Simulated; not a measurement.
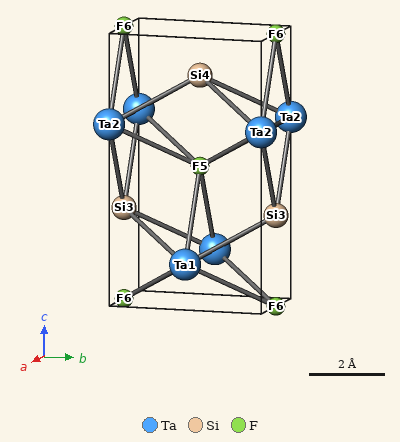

**Figure 1.** The structure as given in the input (ball-and-stick view of the cell of the calculation, seen slightly off an axis; atoms are numbered from 1 in the order of the input). An atom can appear more than once, as a periodic image.

**Single-point calculation, with input and output: TaSiF**

- system: TaSiF (6 atoms in the cell)
- method: DFT PBE, scalar-relativistic, plane waves, PAW, no spin polarisation

The structure was made by a generator, so it may or may not be a known phase. Figures and captions count atoms from 1; the log counts them from 0 in places.

## The input
```yaml
crystal:
  lattice:
    - [0.0, 0.0, 2.6442865134]
    - [4.3006546292, 0.0, 0.0]
    - [0.0, 7.4489523237, 0.0]
  atoms:
    - { symbol: Ta, position: [0.0, 0.5, 0.1666666667] }
    - { symbol: Ta, position: [0.0, 1.0, 0.6666666667] }
    - { symbol: Si, position: [0.5, 1.0, 0.3333333333] }
    - { symbol: Si, position: [0.5, 0.5, 0.8333333333] }
    - { symbol: F, position: [0.5, 0.5, 0.5] }
    - { symbol: F, position: [0.5, 0.0, 0.0] }
basis:
  ecutwfc: 420
kpoints:
  mp_grid: { grid: [8, 6, 4] }
hamiltonian:
  xc: pbe
scf:
  occupations: { method: gaussian, width: 0.2 }
  lower_state_search: "off"
output:
  forces: true
  stress: true
  eigenvalues: true
```

Hardware: 1 thread of Arm Neoverse N1, 24 GiB of memory available, shared host.

Launched with:
```bash
dft run input.yaml --threads 1 --pin off --max-ram 2560MiB --backend cpu --events-out ev --progress --plain --runs-dir out
```

## What the program printed
```
Engine: dft, aarch64-unknown-linux-gnu
Pseudopotentials: kind: paw
Pseudopotential: Ta, paw, valence charge 13, recommended cutoff 420 eV (normal), Ta.paw
Pseudopotential: Si, paw, valence charge 4, recommended cutoff 420 eV (normal), Si.paw
Pseudopotential: F, paw, valence charge 7, recommended cutoff 420 eV (normal), F.paw
Functional definition: PBE
  parameter kappa = 0.804
  parameter beta = 0.06672455060314922
  exchange = pbe_x(kappa = kappa, mu = beta*pi^2/3)
  correlation = pbe_c(beta = beta)
Crystal: 6 atoms, lattice volume = 84.711 Å³
Basis set: ecut = 420 eV, 1631 PW (Γ), exchange–correlation on 36×60×100 points (8 copies of the dense FFT grid, shifted against one another)
Bands: 30, of which v1, the nominal top of the filled ones, is band 24 counted from 1 (23 counted from 0)
Symmetry: 8 space group operations
Space group: P-6m2 (ITA 187), of the structure as read, at distance tolerance 4.4e-5 Å
k-points: 60 of 192 (time reversal used)
Non-local potential: Ta, projectors of the file, l = 0: 3, l = 1: 2, l = 2: 2, l = 3: 1
Non-local potential: Si, projectors of the file, l = 0: 2, l = 1: 2, l = 2: 2
Non-local potential: F, projectors of the file, l = 0: 2, l = 1: 2, l = 2: 1
PAW form: soft (Blöchl's): semilocal exchange-correlation on the pseudo side does not see the compensation charge
PAW one-centre angular grid: Ta, 590 points (default); XC on 64 Gauss nodes
PAW one-centre angular grid: Si, 110 points (default); XC on 64 Gauss nodes
PAW one-centre angular grid: F, 110 points (default); XC on 64 Gauss nodes
Initial density: superposition of atomic densities (neutral atoms: chi_scale 0, normalization atom), corrected by the library's trained network
Initial wavefunctions: pseudopotential atomic-orbital guess
Functional: x = pbe(κ = 0.804, μ = 0.2195149727645171), c = pbe(β = 0.06672455060314922)
SCF iter   1: F=—  HF=-22749.885828 eV  |F-HF|=—  |Δ(HF+E_count)|=         —  Δρ=1.37e-2  dr2=2.63e-1  ethr=1.77e-3  ⟨swp⟩=5.3  Hψ=7737  notcnv=0
preconditioner: auto → Kerker (q_TF=auto, 2.482 Å⁻¹)  [metal: Δε(μ)=0.031 eV  Ē_g=6.440 eV  σ=0.200 eV  W_gap=0.09  n_scr=16 (ndim 8)  ℏωp=21.3 eV  f_vac=0.000  D(μ)=1.58/eV (n_scr^D=10)]
SCF iter   2: F=—  HF=-22749.844708 eV  |F-HF|=—  |Δ(HF+E_count)|=   4.11e-2  Δρ=6.70e-3  dr2=8.28e-2  ethr=5.48e-4  ⟨swp⟩=1.0  Hψ=2282  notcnv=0
SCF iter   3: F=—  HF=-22749.823623 eV  |F-HF|=—  |Δ(HF+E_count)|=   2.11e-2  Δρ=1.95e-3  dr2=8.06e-3  ethr=1.72e-4  ⟨swp⟩=2.0  Hψ=2053  notcnv=0
SCF iter   4: F=—  HF=-22749.821566 eV  |F-HF|=—  |Δ(HF+E_count)|=   2.06e-3  Δρ=8.53e-4  dr2=1.05e-3  ethr=1.68e-5  ⟨swp⟩=2.2  Hψ=2397  notcnv=0
SCF iter   5: F=—  HF=-22749.821280 eV  |F-HF|=—  |Δ(HF+E_count)|=   2.86e-4  Δρ=1.66e-4  dr2=2.05e-5  ethr=2.18e-6  ⟨swp⟩=2.0  Hψ=2822  notcnv=0
SCF iter   6: F=—  HF=-22749.821439 eV  |F-HF|=—  |Δ(HF+E_count)|=   1.59e-4  Δρ=4.31e-5  dr2=1.40e-6  ethr=4.27e-8  ⟨swp⟩=2.1  Hψ=2903  notcnv=0
SCF iter   7: F=-22749.821440 eV  HF=-22749.821440 eV  |F-HF|=2.02e-8  |Δ(HF+E_count)|=   7.50e-7  Δρ=6.90e-6  dr2=3.40e-8  ethr=2.08e-10  ⟨swp⟩=5.3  Hψ=8707  notcnv=0
SCF 1 converged in 7 iterations: F = -22749.821440 eV  dr2 = 3.40e-8
  greatest PAW one-centre occupation: 0.999 electrons in one spin orbital (limit 2), on the Ta atom at site 1 (counted from 0), in its partial waves of l = 0
```

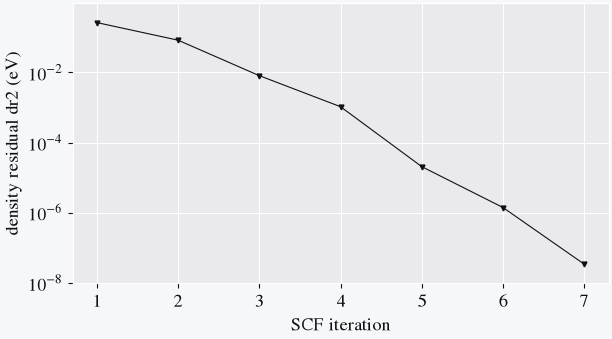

**Figure 2.** Convergence of the self-consistent field: density residual dr2 against the SCF iteration. The residual falls at every step.

```
SCF converged after 7 iterations
Free energy (F): -22749.821440 eV
Harris-Foulkes:  -22749.821440 eV  (|F-HF|=2.02e-8)
Internal energy: -22749.780811 eV  (E = F + TS)
E sigma→0 (E₀):  -22749.801126 eV
Entropy (-TS):   -0.040629 eV (-6.771 meV/atom)
Fermi energy:    13.044436 eV
--- Per-component energies (eV) ---
  E_band       = -294.584580
  E_kinetic    = 1222.904335
  E_local      = -2573.550427  (includes V_loc(G=0)·N_el)
  E_nonlocal   = 226.356722
  E_hartree    = 947.298839
  E_xc         = -705.897679
  E_vxc        = -705.007048  (∫ρ·V_xc dr)
  E_paw        = -18217.362644  (= ΣΔE_a)
  E_vpaw       = -359.891913  (= ΣTr[D̂ρ^β])
  E_aug_tail   = 0.004212  (compensation charges beyond the density's cutoff)
  E_ewald      = -3649.534169
  E_smearing   = -0.040629  (= −TS)
  E_closure    = -0.000000  (closes the sum)
  Σ components = -22749.821440   (vs F -22749.821440, Δ=0.00e0)
--- Forces (eV/Å), atoms counted from 1 ---
  atom   1  Ta     0.00000000     0.00444018     0.00000000
  atom   2  Ta     0.00000000     0.00444018     0.00000000
  atom   3  Si     0.00000000    -0.00216892     0.00000000
  atom   4  Si     0.00000000    -0.00216892    -0.00000000
  atom   5  F      0.00000000    -0.00227261    -0.00000000
  atom   6  F      0.00000000    -0.00227261    -0.00000000
  max |Σ_I F_I| component: 2.70e-6 eV/Å
--- Stress (GPa, compression-positive) ---
       -0.504230       0.000000       0.000000
        0.000000      -0.538267       0.000000
        0.000000       0.000000       1.045586
  P = ⅓ Tr σ = 0.0010 GPa (0.010 kbar)
--- Band table (eV; the first three rows and the last of 60) ---
  k-point 0: bands = ["-55.6389", "-55.6387", "-22.2661", "-22.2477", "-22.2433", "-22.2430", "-21.1516", "-21.1508", "-11.0230", "-10.9592", "2.8082", "3.0063", "6.2042", "6.2043", "6.3895", "6.8266", "8.9607", "8.9887", "9.4391", "9.4776", "10.8895", "10.8896", "11.0856", "11.3005", "13.5463", "16.0111", "16.3168", "16.6110", "16.7180", "16.7183"]
  k-point 1: bands = ["-55.6389", "-55.6387", "-22.2628", "-22.2470", "-22.2467", "-22.2437", "-21.1515", "-21.1510", "-11.0135", "-10.9684", "2.7953", "2.9287", "6.2310", "6.3624", "6.5121", "7.0168", "8.9646", "8.9834", "9.0773", "9.2106", "10.8314", "10.9388", "10.9403", "11.2294", "14.1802", "16.1474", "16.2782", "16.3721", "16.6264", "16.6553"]
  k-point 2: bands = ["-55.6388", "-55.6388", "-22.2548", "-22.2548", "-22.2454", "-22.2454", "-21.1512", "-21.1512", "-10.9907", "-10.9907", "2.8194", "2.8194", "6.2967", "6.2967", "7.0720", "7.0720", "8.7670", "8.7670", "8.9739", "8.9739", "10.8207", "10.8207", "11.0750", "11.0750", "15.3257", "15.3257", "16.4586", "16.4586", "16.5101", "16.5101"]
  k-point 59: bands = ["-55.5136", "-55.5136", "-22.6746", "-22.6746", "-22.0718", "-22.0718", "-22.0620", "-22.0620", "-10.6003", "-10.6003", "5.6391", "5.6391", "6.4627", "6.4627", "6.5624", "6.5624", "8.4251", "8.4251", "9.1152", "9.1152", "11.3167", "11.3167", "13.1733", "13.1733", "13.7829", "13.7829", "14.1172", "14.1172", "15.7584", "15.7584"]
```

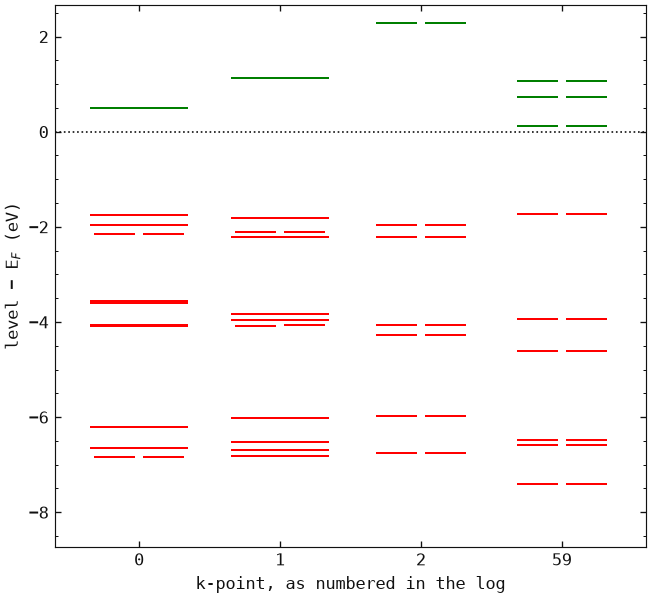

**Figure 3.** Kohn–Sham levels near the Fermi level (dotted) at the few k-points that the log prints; levels within 0.02 eV of each other stand side by side. The system is metallic on the full mesh.

## Key numbers

- outcome: converged
- space group (tolerance 0.01 Å): P-6m2 (187)
- electrons treated: 48
- free energy: −22749.8214 eV
- Fermi energy: 13.044 eV
- gap on the k-point mesh: none (metallic)
- pressure: 0.00 GPa
- largest force (length of the vector): 0.004 eV/Å
- wall time: 22 s
- peak memory: 0.37 GiB

## Notes

Spin–orbit coupling is left out, which matters for Ta.
